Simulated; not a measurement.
System: CSO, space group Cm (No. 8).

Input of the run:
```
crystal:
  lattice:
    - [2.600716, -3.627861, 0.0]
    - [2.600716, 3.627861, 0.0]
    - [-0.93099, 0.0, 4.141623]
  atoms:
    - { symbol: S, position: [0.311682, 0.311682, 0.998505] }
    - { symbol: O, position: [0.783742, 0.783742, 0.436429] }
    - { symbol: C, position: [0.580387, 0.580387, 0.248345] }
hamiltonian:
  xc: pbesol
  pseudopotentials: { kind: paw }
kpoints:
  mp_grid: { grid: [6, 6, 6] }
scf:
  occupations: { method: fixed }
phonons:
  method: dfpt
  dielectric: true
  rigid_motions: translations
```

Launched with:
```bash
dft run input.yaml --threads 2 --pin off --max-ram 5632MiB --backend cpu --events-out ev --progress --plain --runs-dir out
```

How it was computed, with an electronic-structure code: Born effective charges by linear response at the zone centre, in units of the proton charge, Cartesian axes of the given cell; plane-wave DFT, no spin polarisation. Level: PBEsol.

- k mesh: 6×6×6
- occupations: fixed
- potentials: built-in PAW
- wave cutoff: 420 eV
- density cutoff: 1680 eV
- program settings: xc grid level 2, xc grid task dfpt_response

Describe the result: the mean Born effective charge of each atom. The cases: S; O; C.

The largest in size is that of C, 1.17 e, and the charges add up to 0.00 e. C is the most anisotropic: its diagonal components run from 0.11 to 1.88 e.

```csv
atom,mean Born effective charge (e),Born charge xx (e),Born charge zz (e)
S,-0.28,-0.498,-0.394
O,-0.88,-1.377,-1.119
C,1.17,1.876,1.514
```

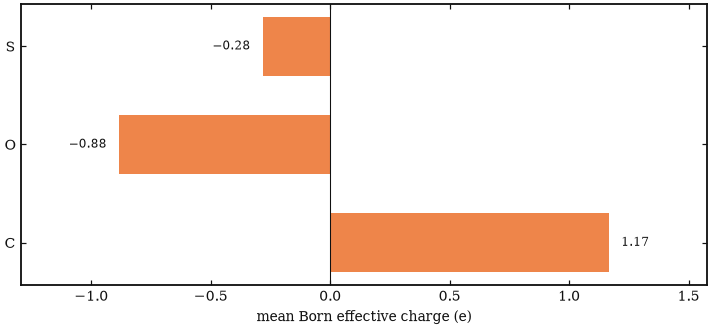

Time and hardware: the PBEsol phonon run behind this took 65 s of wall time on 2 threads of Arm Neoverse V2, with a peak memory of 0.67 GiB. The host was shared with other jobs. The program was a development build.
